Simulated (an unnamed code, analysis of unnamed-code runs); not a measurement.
## Migration in BPO4 (I-4): V_O hop (2.4 Å), charge +1

Wanted: path and barrier of a jump of O in BPO4 (I-4) at charge +1. The case: V_O hop (2.4 Å), in a cell of 48 host atoms with 1 O taken out.

Method: plane-wave PAW DFT, PBEsol; nudged elastic band between two relaxed defect structures at fixed charge in a uniform background, in the unnamed code.

### Step 1. Set-up

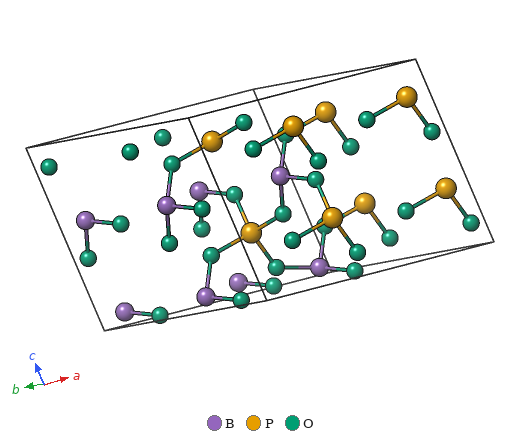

The starting structure, seen from a free direction (boron purple, phosphorus orange, oxygen teal). Bonds to atoms that aren't drawn are left out.

The cell holds 47 atoms: 8 B, 8 P and 31 O. Its edges and angles: a = 9.098 Å, b = 9.098 Å, c = 9.098 Å, α = 122.5°, β = 122.5°, γ = 85.8°. It derives from BPO4 (space group I-4). Nearest the centre at fractional (0.530, 0.401, 0.181): B24 at 0.86 Å, O29 at 1.19 Å, O39 at 2.09 Å, O26 at 2.09 Å, P37 at 2.16 Å, O21 at 2.65 Å, P43 at 2.70 Å, O38 at 2.78 Å. The cell carries charge +1.

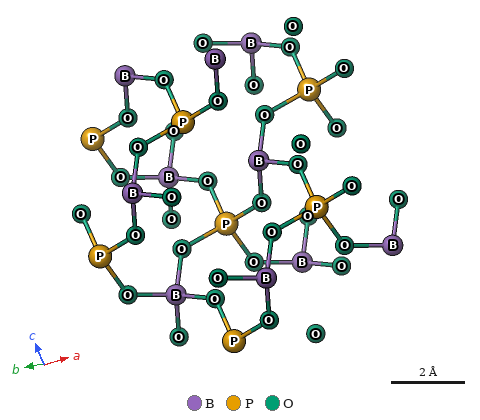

The atoms within 5 Å of the centre. Bonds to atoms that aren't drawn are left out.

The cell's shortest repeat is 8.8 Å.

### Step 2. Relaxation of the start point, charge +1

A barrier is counted from a minimum, so both ends are relaxed first. Small random displacements break the symmetry of the ideal sites, so that the defect can distort if it gains by it. The charge of +1 is set by the electron count, and a uniform background keeps the cell neutral. The cell holds an odd number of electrons, so the run is spin-polarised with the moment held at 1 μB.

The input, qp1_M1.start/input.yaml:

```yaml
crystal:
  lattice:
    - [-4.37728491, 4.37728491, 6.66684129]
    - [4.37728491, -4.37728491, 6.66684129]
    - [4.37728491, 4.37728491, -6.66684129]
  atoms:
    - { symbol: B, position: [0.125, 0.375, 0.25] }
    - { symbol: P, position: [0.0, 0.0, 0.0] }
    - { symbol: O, position: [0.13244721, 0.19313196, 0.19859702] }
    - { symbol: O, position: [0.30686804, 0.00546505, 0.43931524] }
    - { symbol: O, position: [0.06614981, 0.36755279, 0.06068476] }
    - { symbol: B, position: [0.125, 0.375, 0.75] }
    - { symbol: P, position: [0.0, 0.0, 0.5] }
    - { symbol: O, position: [0.13244721, 0.19313196, 0.69859702] }
    - { symbol: O, position: [0.30686804, 0.00546505, 0.93931524] }
    - { symbol: O, position: [0.49453495, 0.43385019, 0.80140298] }
    - { symbol: O, position: [0.06614981, 0.36755279, 0.56068476] }
    - { symbol: B, position: [0.125, 0.875, 0.25] }
    - { symbol: P, position: [0.0, 0.5, 0.0] }
    - { symbol: O, position: [0.13244721, 0.69313196, 0.19859702] }
    - { symbol: O, position: [0.30686804, 0.50546505, 0.43931524] }
    - { symbol: O, position: [0.49453495, 0.93385019, 0.30140298] }
    - { symbol: O, position: [0.06614981, 0.86755279, 0.06068476] }
    - { symbol: B, position: [0.125, 0.875, 0.75] }
    - { symbol: P, position: [0.0, 0.5, 0.5] }
    - { symbol: O, position: [0.13244721, 0.69313196, 0.69859702] }
    - { symbol: O, position: [0.30686804, 0.50546505, 0.93931524] }
    - { symbol: O, position: [0.49453495, 0.93385019, 0.80140298] }
    - { symbol: O, position: [0.06614981, 0.86755279, 0.56068476] }
    - { symbol: B, position: [0.625, 0.375, 0.25] }
    - { symbol: P, position: [0.5, 0.0, 0.0] }
    - { symbol: O, position: [0.63244721, 0.19313196, 0.19859702] }
    - { symbol: O, position: [0.80686804, 0.00546505, 0.43931524] }
    - { symbol: O, position: [0.99453495, 0.43385019, 0.30140298] }
    - { symbol: O, position: [0.56614981, 0.36755279, 0.06068476] }
    - { symbol: B, position: [0.625, 0.375, 0.75] }
    - { symbol: P, position: [0.5, 0.0, 0.5] }
    - { symbol: O, position: [0.63244721, 0.19313196, 0.69859702] }
    - { symbol: O, position: [0.80686804, 0.00546505, 0.93931524] }
    - { symbol: O, position: [0.99453495, 0.43385019, 0.80140298] }
    - { symbol: O, position: [0.56614981, 0.36755279, 0.56068476] }
    - { symbol: B, position: [0.625, 0.875, 0.25] }
    - { symbol: P, position: [0.5, 0.5, 0.0] }
    - { symbol: O, position: [0.63244721, 0.69313196, 0.19859702] }
    - { symbol: O, position: [0.80686804, 0.50546505, 0.43931524] }
    - { symbol: O, position: [0.99453495, 0.93385019, 0.30140298] }
    - { symbol: O, position: [0.56614981, 0.86755279, 0.06068476] }
    - { symbol: B, position: [0.625, 0.875, 0.75] }
    - { symbol: P, position: [0.5, 0.5, 0.5] }
    - { symbol: O, position: [0.63244721, 0.69313196, 0.69859702] }
    - { symbol: O, position: [0.80686804, 0.50546505, 0.93931524] }
    - { symbol: O, position: [0.99453495, 0.93385019, 0.80140298] }
    - { symbol: O, position: [0.56614981, 0.86755279, 0.56068476] }
total_charge: 1
basis:
  ecutwfc: 420
  xc_grid: 2
hamiltonian:
  xc: pbesol
kpoints:
  mp_grid: { grid: [1, 1, 1] }
magnetization:
  spin_polarized: true
  initial_magnetization: 1
  spin_locking: { lock_magnetization: hard }
scf:
  occupations: { method: fixed }
  max_iter: 80
output:
  forces: true
relax:
  f_tol: 0.02
  max_steps: 70
  random_displacement: { amplitude: 0.03, seed: 5083 }
```

The run is started by

```console
dft run input.yaml --threads 4 --pin off --max-ram 7536MiB --backend cpu --events-out ev --progress --plain --runs-dir out
```

Numbers of over 12 decimals in the logs are rounded to 6 here.

The log of the run:

```text
[... repeated set-up lines and file paths are left out, and long positions are rounded to six places ...]
The last accepted step is kept in <dir> (removed where the run ends without a failure and the disk answers)
Engine: dft, aarch64-unknown-linux-gnu
Pseudopotentials: kind: paw
Pseudopotential: B, paw, valence charge 3, recommended cutoff 420 eV (normal), B.paw
Pseudopotential: P, paw, valence charge 5, recommended cutoff 420 eV (normal), P.paw
Pseudopotential: O, paw, valence charge 6, recommended cutoff 420 eV (normal), O.paw
Functional definition: PBEsol
  exchange = pbesol_x
  correlation = pbesol_c
Crystal: 47 atoms, lattice volume = 510.963 Å³
Basis set: ecut = 420 eV, 9987 PW (Γ), exchange–correlation on 128×128×128 points (8 copies of the dense FFT grid, shifted against one another)
Bands: 172, of which v1, the nominal top of the filled ones, is band 125 counted from 1 (124 counted from 0)
Symmetry: 1 space group operations
k-points: 1
Non-local potential: B, projectors of the file, l = 0: 2, l = 1: 2, l = 2: 1
Non-local potential: P, projectors of the file, l = 0: 2, l = 1: 2, l = 2: 2
Non-local potential: O, projectors of the file, l = 0: 2, l = 1: 2, l = 2: 1
PAW form: soft (Blöchl's): semilocal exchange-correlation on the pseudo side does not see the compensation charge
PAW frozen core: B, regenerated for the run's functional, and the local potential with it (the file was generated under x = pbe(κ = 0.804, μ = 0.219515), c = pbe(β = 0.066725))
PAW frozen core: P, regenerated for the run's functional, and the local potential with it (the file was generated under x = pbe(κ = 0.804, μ = 0.219515), c = pbe(β = 0.066725))
PAW frozen core: O, regenerated for the run's functional, and the local potential with it (the file was generated under x = pbe(κ = 0.804, μ = 0.219515), c = pbe(β = 0.066725))
PAW one-centre angular grid: B, 110 points (default); XC on 64 Gauss nodes
PAW one-centre angular grid: P, 110 points (default); XC on 64 Gauss nodes
PAW one-centre angular grid: O, 110 points (default); XC on 64 Gauss nodes
Initial density: superposition of atomic densities (chi_scale 0.1, normalization cell, long waves kept (reshape's long-wave potential 0.14 eV rms))
Starting moments: Σ|m| = 1 μB on 47 of 47 sites
Initial wavefunctions: pseudopotential atomic-orbital guess
Functional: x = pbesol(κ = 0.804, μ = 0.123457), c = pbesol(β = 0.046)
SCF iter   1: F=—  HF=-24580.397012 eV  |F-HF|=—  |Δ(HF+E_count)|=         —  Δρ=6.46e-2 (↑6.28e-2 ↓6.46e-2)  dr2=6.79e1  dr2_m=1.88e-1  M=1.000 μB ∫|m|=1.029 μB  β_m=0.30  ethr=3.10e-3  ⟨swp⟩=6.0  Hψ=1172  notcnv=0  defer=90
preconditioner: auto → Resta (q_TF=auto, 2.420 Å⁻¹)  ε∞=2.9  [insulator: Δε(μ)=2.572 eV  Ē_g=18.680 eV  n_scr=120 (ndim 8)  ℏωp=25.9 eV  f_vac=0.065  ε∞_Penn≈2.9]
spin=Collinear: Resta preconditioning applied to the charge; magnetization (m = ρ↑ − ρ↓) channel mixes plain (no charge-response kernel on spin).
SCF iter   2: F=—  HF=-24564.316399 eV  |F-HF|=—  |Δ(HF+E_count)|=    1.61e1  Δρ=3.21e-2 (↑3.11e-2 ↓3.21e-2)  dr2=1.54e1  dr2_m=9.01e-2  M=1.000 μB ∫|m|=1.024 μB  β_m=0.42  ethr=3.10e-3  ⟨swp⟩=3.0  Hψ=604  notcnv=0  defer=91
SCF iter   3: F=—  HF=-24560.695050 eV  |F-HF|=—  |Δ(HF+E_count)|=    3.62e0  Δρ=1.29e-2 (↑1.27e-2 ↓1.29e-2)  dr2=1.46e0  dr2_m=1.59e-2  M=1.000 μB ∫|m|=1.052 μB  β_m=0.67  ethr=3.10e-3  ⟨swp⟩=2.5  Hψ=536  notcnv=0  defer=91
SCF iter   4: F=—  HF=-24560.587273 eV  |F-HF|=—  |Δ(HF+E_count)|=   1.08e-1  Δρ=1.67e-3 (↑1.63e-3 ↓1.67e-3)  dr2=4.70e-2  dr2_m=2.07e-4  M=1.000 μB ∫|m|=1.047 μB  β_m=0.65  ethr=5.86e-4  ⟨swp⟩=4.0  Hψ=630  notcnv=0  defer=91
SCF iter   5: F=—  HF=-24560.595955 eV  |F-HF|=—  |Δ(HF+E_count)|=   8.68e-3  Δρ=7.32e-4 (↑7.17e-4 ↓7.32e-4)  dr2=9.09e-3  dr2_m=5.81e-5  M=1.000 μB ∫|m|=1.046 μB  β_m=0.73  ethr=1.89e-5  ⟨swp⟩=3.5  Hψ=519  notcnv=0  defer=91
SCF iter   6: F=—  HF=-24560.602764 eV  |F-HF|=—  |Δ(HF+E_count)|=   6.81e-3  Δρ=3.29e-4 (↑2.99e-4 ↓3.29e-4)  dr2=1.76e-3  dr2_m=9.30e-6  M=1.000 μB ∫|m|=1.045 μB  β_m=0.75  ethr=3.65e-6  ⟨swp⟩=3.0  Hψ=584  notcnv=0  defer=91
SCF iter   7: F=—  HF=-24560.604132 eV  |F-HF|=—  |Δ(HF+E_count)|=   1.37e-3  Δρ=1.23e-4 (↑1.10e-4 ↓1.23e-4)  dr2=2.39e-4  dr2_m=2.00e-6  M=1.000 μB ∫|m|=1.045 μB  β_m=0.73  ethr=7.08e-7  ⟨swp⟩=2.5  Hψ=516  notcnv=0  defer=91
SCF iter   8: F=—  HF=-24560.604272 eV  |F-HF|=—  |Δ(HF+E_count)|=   1.40e-4  Δρ=6.19e-5 (↑5.39e-5 ↓6.19e-5)  dr2=5.93e-5  dr2_m=4.45e-7  M=1.000 μB ∫|m|=1.045 μB  β_m=0.69  ethr=9.59e-8  ⟨swp⟩=3.0  Hψ=526  notcnv=0  defer=91
SCF iter   9: F=-24560.604307 eV  HF=-24560.604300 eV  |F-HF|=7.18e-6  |Δ(HF+E_count)|=   2.76e-5  Δρ=1.73e-5 (↑1.67e-5 ↓1.73e-5)  dr2=6.04e-6  dr2_m=3.73e-8  M=1.000 μB ∫|m|=1.045 μB  ethr=4.02e-9  ⟨swp⟩=4.0  Hψ=1237  notcnv=0
SCF 1 converged in 9 iterations: F = -24560.604307 eV  dr2 = 6.04e-6
  greatest PAW one-centre occupation: 0.870 electrons in one spin orbital (limit 2), on the O atom at site 34 (counted from 0), in its partial waves of l = 0
relax step   1: F+E_penalty+E_count = -24560.60430696 eV  Δ(F+E_penalty+E_count) = +0.000e0 eV  max|allowed force component| = 3.434e0 eV/Å  Δτ_max = 0.0000 Å  (9 SCF iters, dr2 threshold 1.00e-5 eV, accepted)
[... the SCF cycles and remarks between the steps are left out from here to the last step ...]
relax step   2: F+E_penalty+E_count = -24561.70181621 eV  Δ(F+E_penalty+E_count) = -1.098e0 eV  max|allowed force component| = 2.570e0 eV/Å  Δτ_max = 0.1387 Å  (6 SCF iters, dr2 threshold 1.00e-4 eV, accepted)
relax step   3: F+E_penalty+E_count = -24562.50373751 eV  Δ(F+E_penalty+E_count) = -8.019e-1 eV  max|allowed force component| = 1.654e0 eV/Å  Δτ_max = 0.1948 Å  (7 SCF iters, dr2 threshold 1.00e-4 eV, accepted)
relax step   4: F+E_penalty+E_count = -24562.69175789 eV  Δ(F+E_penalty+E_count) = -1.880e-1 eV  max|allowed force component| = 5.155e-1 eV/Å  Δτ_max = 0.2000 Å  (6 SCF iters, dr2 threshold 1.00e-4 eV, accepted)
relax step   5: F+E_penalty+E_count = -24562.71564240 eV  Δ(F+E_penalty+E_count) = -2.388e-2 eV  max|allowed force component| = 1.693e-1 eV/Å  Δτ_max = 0.0453 Å  (5 SCF iters, dr2 threshold 2.58e-5 eV, accepted)
relax step   6: F+E_penalty+E_count = -24562.71688053 eV  Δ(F+E_penalty+E_count) = -1.238e-3 eV  max|allowed force component| = 1.306e-1 eV/Å  Δτ_max = 0.1145 Å  (7 SCF iters, dr2 threshold 2.78e-6 eV, accepted)
relax step   7: F+E_penalty+E_count = -24562.72222773 eV  Δ(F+E_penalty+E_count) = -5.347e-3 eV  max|allowed force component| = 1.165e-1 eV/Å  Δτ_max = 0.0403 Å  (7 SCF iters, dr2 threshold 1.84e-6 eV, accepted)
relax step   8: F+E_penalty+E_count = -24562.72462415 eV  Δ(F+E_penalty+E_count) = -2.396e-3 eV  max|allowed force component| = 2.132e-2 eV/Å  Δτ_max = 0.0208 Å  (5 SCF iters, dr2 threshold 8.08e-6 eV, accepted)
SCF iter   1: F=—  HF=-24562.725767 eV  |F-HF|=—  |Δ(HF+E_count)|=         —  Δρ=2.43e-4 (↑2.37e-4 ↓2.43e-4)  dr2=4.50e-4  dr2_m=5.99e-6  M=1.000 μB ∫|m|=1.040 μB  β_m=0.30  ethr=1.77e-6  ⟨swp⟩=3.0  Hψ=656  notcnv=0  defer=91
SCF iter   2: F=—  HF=-24562.725687 eV  |F-HF|=—  |Δ(HF+E_count)|=   8.00e-5  Δρ=1.73e-4 (↑1.68e-4 ↓1.73e-4)  dr2=2.27e-4  dr2_m=3.30e-6  M=1.000 μB ∫|m|=1.040 μB  β_m=0.65  ethr=1.81e-7  ⟨swp⟩=2.0  Hψ=377  notcnv=0  defer=91
SCF iter   3: F=—  HF=-24562.725644 eV  |F-HF|=—  |Δ(HF+E_count)|=   4.29e-5  Δρ=3.46e-5 (↑3.34e-5 ↓3.46e-5)  dr2=1.42e-5  dr2_m=5.95e-8  M=1.000 μB ∫|m|=1.040 μB  β_m=0.56  ethr=9.11e-8  ⟨swp⟩=2.0  Hψ=449  notcnv=0  defer=91
SCF iter   4: F=—  HF=-24562.724767 eV  |F-HF|=—  |Δ(HF+E_count)|=   8.77e-4  Δρ=1.15e-5 (↑1.05e-5 ↓1.15e-5)  dr2=9.52e-7  dr2_m=2.96e-8  M=1.000 μB ∫|m|=1.040 μB  β_m=0.78  ethr=5.69e-9  ⟨swp⟩=3.0  Hψ=530  notcnv=0  defer=91
SCF iter   5: F=—  HF=-24562.724767 eV  |F-HF|=—  |Δ(HF+E_count)|=   2.21e-7  Δρ=3.36e-6 (↑3.36e-6 ↓3.31e-6)  dr2=1.55e-7  dr2_m=6.17e-10  M=1.000 μB ∫|m|=1.040 μB  β_m=0.72  ethr=3.82e-10  ⟨swp⟩=2.0  Hψ=502  notcnv=0  defer=91
SCF iter   6: F=-24562.724767 eV  HF=-24562.724767 eV  |F-HF|=1.10e-8  |Δ(HF+E_count)|=   9.67e-9  Δρ=1.65e-6 (↑1.37e-6 ↓1.65e-6)  dr2=3.10e-8  dr2_m=3.92e-10  M=1.000 μB ∫|m|=1.040 μB  ethr=4.02e-11  ⟨swp⟩=5.0  Hψ=1007  notcnv=0
SCF 9 converged in 6 iterations: F = -24562.724767 eV  dr2 = 3.10e-8
relax step   9: F+E_penalty+E_count = -24562.72476736 eV  Δ(F+E_penalty+E_count) = -1.432e-4 eV  max|allowed force component| = 4.888e-3 eV/Å  Δτ_max = 0.0037 Å  (6 SCF iters, accepted)
SCF converged after 6 iterations
Stability checked in part: among states of this total moment the steps that led to this state did not find it unstable. No probe was made; neither looks for a lower state of another moment (fixed_total_moment; see scf.lower_state_search)
Magnetization: 1.0000 μB (125.0000 up, 124.0000 down)
Absolute magnetization: 1.0472 μB (∫|ρ↑−ρ↓|, with the PAW one-centre terms)
Spin contamination: 0.0016 ħ² per cell (⟨S²⟩ above its minimum at these occupations)
Per-site moments (μB) at R_I (Å): [(-0.000481254, 0.599510), (2.1217212823880637e-5, 0.632858), (-0.000248398, 0.599510), [... 44 left out ...]
Free energy (F): -24562.724767 eV
Harris-Foulkes:  -24562.724767 eV  (|F-HF|=1.10e-8)
Internal energy: -24562.724767 eV  (E = F + TS)
E sigma→0 (E₀):  -24562.724767 eV
Fermi energy:    3.963947 (↑ 3.963947, ↓ 2.577688) eV
--- Per-component energies (eV) ---
  E_band       = -1200.584974
  E_kinetic    = 6499.398315
  E_local      = -15919.369380  (includes V_loc(G=0)·N_el)
  E_nonlocal   = 1836.474169
  E_hartree    = 5644.396338
  E_xc         = -3000.157363
  E_vxc        = -3685.233792  (∫ρ·V_xc dr)
  E_paw        = -9784.837264  (= ΣΔE_a)
  E_vpaw       = -1220.725323  (= ΣTr[D̂ρ^β])
  E_aug_tail   = 0.078946  (compensation charges beyond the density's cutoff)
  E_ewald      = -9840.288909
  E_core_change = 1.580381  (= ΣΔE_core)
  E_smearing   = -0.000000  (= −TS)
  E_closure    = 0.000000  (closes the sum)
  E_deformation_potential = 11.950635  (in the stress; not in F)
  Σ components = -24562.724767   (vs F -24562.724767, Δ=0.00e0)
--- Forces (eV/Å), atoms counted from 1 ---
  atom   1  B     -0.00002643    -0.00176840    -0.00254518
  atom   2  P     -0.00128710    -0.00233632    -0.00097041
  [... 6 atoms left out ...]
  atom   9  O      0.00026613    -0.00011457    -0.00104692
  [... 11 atoms left out ...]
  atom  21  O      0.00107917    -0.00019153    -0.00049418
  [... 2 atoms left out ...]
  atom  24  B     -0.00240028     0.00462411     0.00133556
  atom  25  P      0.00354197     0.00049014     0.00415807
  atom  26  O      0.00058506     0.00046486    -0.00041566
  [... 2 atoms left out ...]
  atom  29  O      0.00241459     0.00312110     0.00063795
  [... 7 atoms left out ...]
  atom  37  P     -0.00092768    -0.00155914    -0.00469244
  atom  38  O     -0.00115855     0.00023599     0.00014779
  atom  39  O     -0.00024101     0.00065280    -0.00109341
  [... 3 atoms left out ...]
  atom  43  P      0.00488737     0.00172453     0.00194080
  [... 4 atoms left out ...]
  max |Σ_I F_I| component: 3.51e-5 eV/Å
--- Relaxed structure (9 steps of the walk, 9 accepted, 0 SCFs on fresh bases) ---
  F+E_penalty+E_count = -24562.72476736 eV   max|allowed force component| = 4.888e-3 eV/Å
  atoms:
    - { symbol: B, position: [0.128465, 0.376594, 0.245895] }
    - { symbol: P, position: [0.002897, 0.004937, 0.004440] }
    [... 6 atoms left out ...]
    - { symbol: O, position: [0.309654, 0.008713, 0.945007] }
    [... 11 atoms left out ...]
    - { symbol: O, position: [0.298517, 0.511329, 0.935280] }
    [... 2 atoms left out ...]
    - { symbol: B, position: [0.654448, 0.353486, 0.222948] }
    - { symbol: P, position: [0.497812, -0.006446, -0.003078] }
    - { symbol: O, position: [0.635060, 0.192156, 0.198934] }
    [... 2 atoms left out ...]
    - { symbol: O, position: [0.532403, 0.362526, 0.055986] }
    [... 7 atoms left out ...]
    - { symbol: P, position: [0.490039, 0.502599, -0.002287] }
    - { symbol: O, position: [0.629916, 0.689248, 0.199400] }
    - { symbol: O, position: [0.803051, 0.501252, 0.417075] }
    [... 3 atoms left out ...]
    - { symbol: P, position: [0.508014, 0.503601, 0.511594] }
    [... 4 atoms left out ...]
```

Wall time 29 s (4 threads of Arm Neoverse V2, shared host); peak memory 0.81 GiB; 1.8 min of CPU time.

Step by step:

```csv
step,energy less that of the first step (eV),largest force component (eV/Å)
1,0.0000,3.4340
2,-1.0975,2.5700
3,-1.8994,1.6536
4,-2.0875,0.5155
5,-2.1113,0.1693
6,-2.1126,0.1306
7,-2.1179,0.1165
8,-2.1203,0.0213
9,-2.1205,0.0049
```

The atoms that moved most (Å, from the sites as typed, ahead of the random displacement, the mean shift of all atoms taken out):

```csv
atom,dx,dy,dz,length
B24,-0.343,0.104,0.232,0.427
O29,0.103,-0.147,-0.229,0.291
O39,-0.101,-0.096,0.093,0.168
O15,-0.015,-0.027,0.094,0.099
O21,0.043,-0.080,0.009,0.091
O44,0.028,0.084,0.006,0.089
P37,0.043,-0.065,-0.035,0.086
O28,0.010,0.013,0.083,0.085
```

Neighbours of O29 at the end:

```csv
atom,distance (Å)
B24,1.362
P37,1.577
O26,2.369
O39,2.401
O21,2.495
O10,2.504
O38,2.511
O8,3.010
```

Read from the output:

```
free energy                                                                                       : -24562.7248 eV
total moment                                                                                      : 1 μB
integral of the absolute spin density                                                             : 1.047 μB
spin contamination                                                                                : 0.001596
largest move from the ideal geometry of this structure, a common shift of the far atoms taken out : 0.4303 Å
```

The relaxation gained 2.120 eV and ended with a largest force component of 0.0049 eV/Å.

(Continued in part 2 of 4.)

[Logs are printed without paths, hosts, clocks, repeated set-up lines and the standing remarks that a program may print on its own settings, such as how far it seeks lower states.]

[Hosts, paths, dates, database ids (printed as entryN), source tags and the programs' standing remarks are cut or masked in the printed files.]
